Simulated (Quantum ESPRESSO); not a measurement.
# Neighbours in Nb₃Au, shell by shell

Nb₃Au in the cubic space group Pm3̄n; a = 5.136 Å. Cell and atoms were relaxed with LDA in Quantum ESPRESSO.

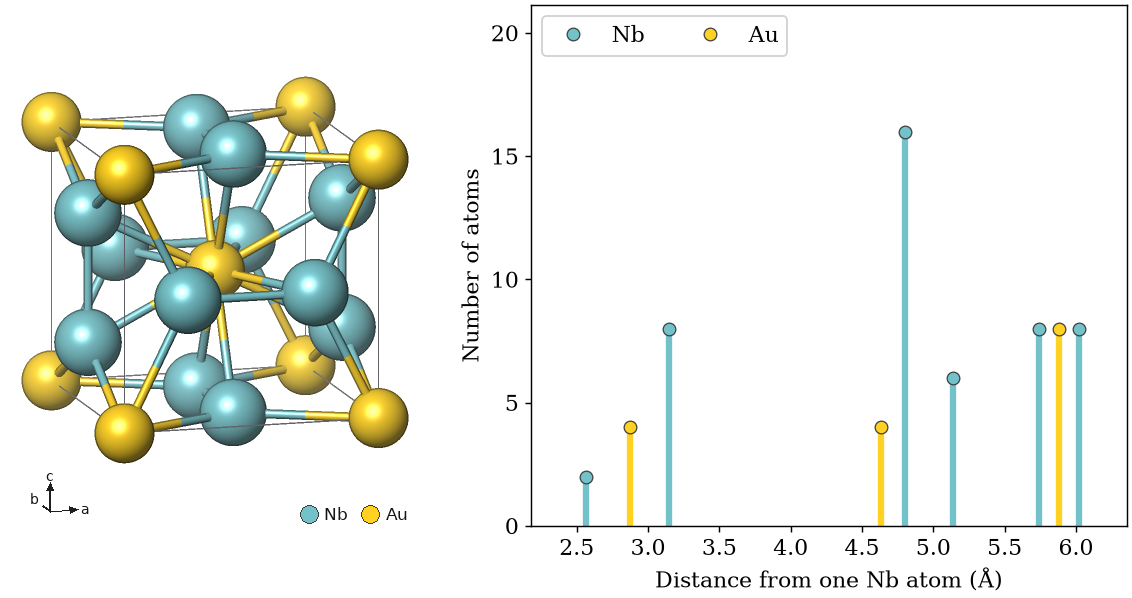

Counting outward from one Nb, the atoms come in shells: 2 Nb at 2.57 Å, 4 Au at 2.87 Å, 8 Nb at 3.15 Å and 4 Au at 4.63 Å. These are the distances at which a pair distribution function of the crystal peaks. The nearest atoms are Nb themselves.

| distance (Å) | element | atoms |
| --- | --- | --- |
| 2.568 | Nb | 2 |
| 2.871 | Au | 4 |
| 3.145 | Nb | 8 |
| 4.630 | Au | 4 |
| 4.804 | Nb | 16 |
| 5.136 | Nb | 6 |
| 5.742 | Nb | 8 |
| 5.884 | Au | 8 |
| 6.023 | Nb | 8 |

Measured cost: 6.1 min on 4 MPI ranks of Arm Neoverse V1, shared host (Quantum ESPRESSO's pw.x, cell relaxation, LDA, Nb3Au, 8 atoms, k-mesh 8×8×8, cutoff 612.3 eV).

[This study's Quantum ESPRESSO runs used version 7.5.]
